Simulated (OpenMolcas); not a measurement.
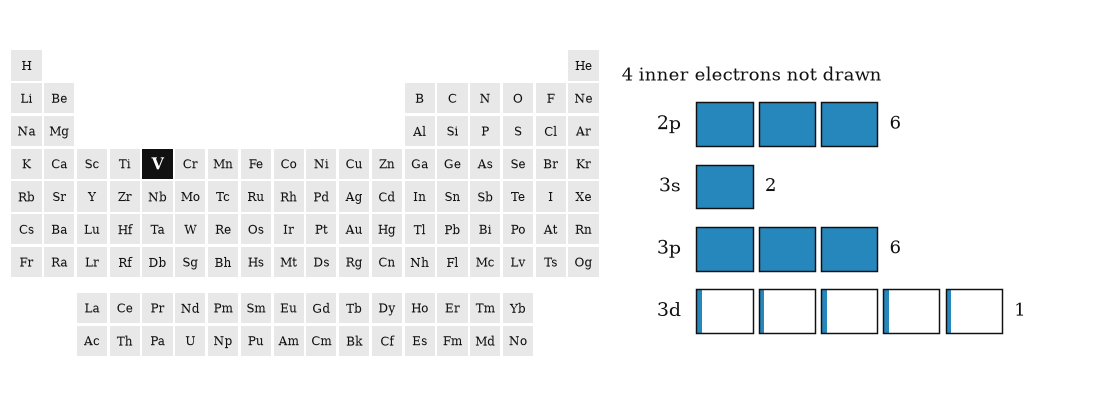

Fig. 1: Left, the place of vanadium in the periodic table; right, the outer shells of the leading configuration of the lowest level: a box for each of the 2l + 1 orbitals, shaded by the share of the shell that is filled, with the electron count at the right.

## Multiconfigurational calculation, with input and output: V⁴⁺

V⁴⁺, among 4 point charges of −1.5 e at 1.75 Å, square (D4h), whose field is part of the energies. Computed at this level: state-averaged SS-CASPT2, IPEA shift 0.25, imaginary shift 0.1 hartree, closed shells 3s 3p correlated, active space 1 electron in the shell 3d, basis ANO-RCC-VTZP, DKH2 scalar Hamiltonian, spin-orbit coupling by RASSI with atomic mean-field integrals (OpenMolcas).

## Key numbers

```
                                 quantity                                                                 value
                                  outcome                                                             converged
      energy of the lowest spin-free term                                                    −952.25470 hartree
    energy of the lowest spin-orbit level                                                    −952.25490 hartree
                CASPT2 correlation energy                                                       −0.2660 hartree
largest spread among components of a term                                                              0.0 cm⁻¹
                  lowest reference weight                                                                 0.961
                                 hardware  1 thread of Arm Neoverse V1, 24 GiB of memory available, shared host
                                wall time                                                                 0.8 s
                              peak memory                                                              0.35 GiB
```

## Notes

Caveats: point charges lack covalency, field too small at true ligand charges.

## Input
```
&GATEWAY
Coord
1

V 0.0 0.0 0.0
Basis=ANO-RCC-VTZP
Group=XYZ
NoMove
AngMom=0.0 0.0 0.0
AMFI
XField
2 Angstrom 0
1.750000 0.000000 0.000000 -1.500000
0.000000 1.750000 0.000000 -1.500000
&SEWARD
&RASSCF
FileOrb=start.orb
Symmetry=1
Spin=2
nActEl=1 0 0
Inactive=3 6
Ras2=5 0
CIRoot=5 5 1
SDav=5
CIMx=300
Iter=120 100
PrWF=0.3
OrbListing=Nothing
MaxOrb=0
>>> COPY $Project.JobIph JOB001
&RASSI
NrOfJobIphs=1 5
1 2 3 4 5
IphNames
JOB001
EJob
SpinOrbit
DIPRint=1.0
SOCoupling=1000.0
Subsets=2
Property=9
'ANGMOM' 1 'ANGMOM' 2 'ANGMOM' 3 'MLTPL  1' 1 'MLTPL  1' 2 'MLTPL  1' 3
'AMFI' 1 'AMFI' 2 'AMFI' 3
SOProperty=3
'ANGMOM' 1 'ANGMOM' 2 'ANGMOM' 3
>>> COPY JOB001 $Project.JobIph
&CASPT2
Multistate=5 1 2 3 4 5
NoMult
Frozen=2 3
IPEA=0.25
Imaginary=0.1
MaxIter=60
WThr=0.0 0.3 0.05
PrWF=0.5
NoMix
```

The file start.orb holds starting orbitals from an earlier step. A driver script formed the levels outside the program, from RASSI's spin-orbit matrix and the CASPT2 energies (for multi-state variants, the effective Hamiltonian), averaged over the components of each term or state. The log and the time are those of the CASPT2 step.

Launched with:
```bash
OMP_NUM_THREADS=1 MOLCAS_MEM=1689 MOLCAS_PROJECT=a pymolcas a.inp > a.log  # once for each step of the input, in one work folder
```

## Output (extracts)
```
--- CASPT2 ---
Orbital specifications:
      -----------------------

      Symmetry species                           1   2
                                                ag  au
      Frozen orbitals                            2   3
      Inactive orbitals                          1   3
      Active orbitals                            5   0
      Secondary orbitals                        22  23
      Deleted orbitals                           0   0
      Number of basis functions                 30  29
Type of calculation                        SS-CASPT2
      Fock operator                              state-specific
      IPEA shift                                 0.25
      Real shift                                 0.00
      Imaginary shift                            0.10
      The input orbitals will be transformed to quasi-canonical
Reference energy:        -951.9886543490
      E2 (Non-variational):      -0.2659728900
      Shift correction:          -0.0000708607
      E2 (Variational):          -0.2660437507
      Total energy:            -952.2546980997
      Residual norm:              0.0000000461
      Reference weight:           0.96116
      Contributions to the CASPT2 correlation energy
      Active & Virtual Only:          0.0000000000
      One Inactive Excited:          -0.0560688181
      Two Inactive Excited:          -0.2099040719
Reference energy:        -951.9795442345
      E2 (Non-variational):      -0.2661308692
      Shift correction:          -0.0000708566
      E2 (Variational):          -0.2662017258
      Total energy:            -952.2457459603
      Residual norm:              0.0000000508
      Reference weight:           0.96114
      Contributions to the CASPT2 correlation energy
      Active & Virtual Only:          0.0000000000
      One Inactive Excited:          -0.0564235802
      Two Inactive Excited:          -0.2097072890
::    CASPT2 Root  1     Total energy:   -952.25469810
::    CASPT2 Root  2     Total energy:   -952.24574596
::    CASPT2 Root  3     Total energy:   -952.24574594
::    CASPT2 Root  4     Total energy:   -952.20551802
::    CASPT2 Root  5     Total energy:   -952.18152154
```

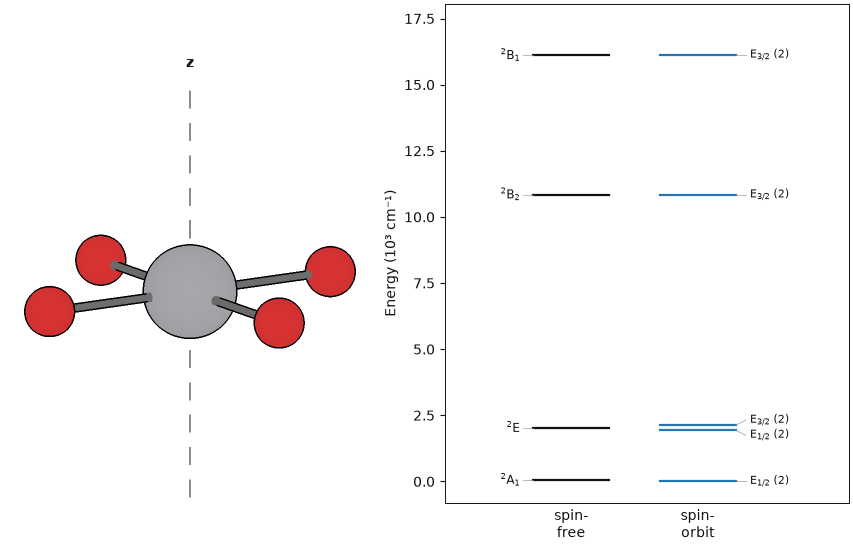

Fig. 2: V⁴⁺ (3d) among 4 point charges of −1.5 e at 1.75 Å, arranged as: square (D4h), with its levels. Labels give the representation in O, Td, D4 or D3 as the site allows (double group for half-integer spin) where it could be assigned and, in brackets, the degeneracy; spin-free states, where drawn, share the zero of the spin-orbit levels. The ground level is E₁/₂, a Kramers doublet, 100 % from states of spin multiplicity 2. Its principal g values are 1.23, 1.23 and 1.96. The next level lies at 1,930 cm⁻¹ (E₁/₂). The lowest spin-free state is ²A₁, from the free-ion D term; of the same spin there follow at 1,960 cm⁻¹ (²E), 10,800 cm⁻¹ (²B₂) and 16,100 cm⁻¹ (²B₁) above it.
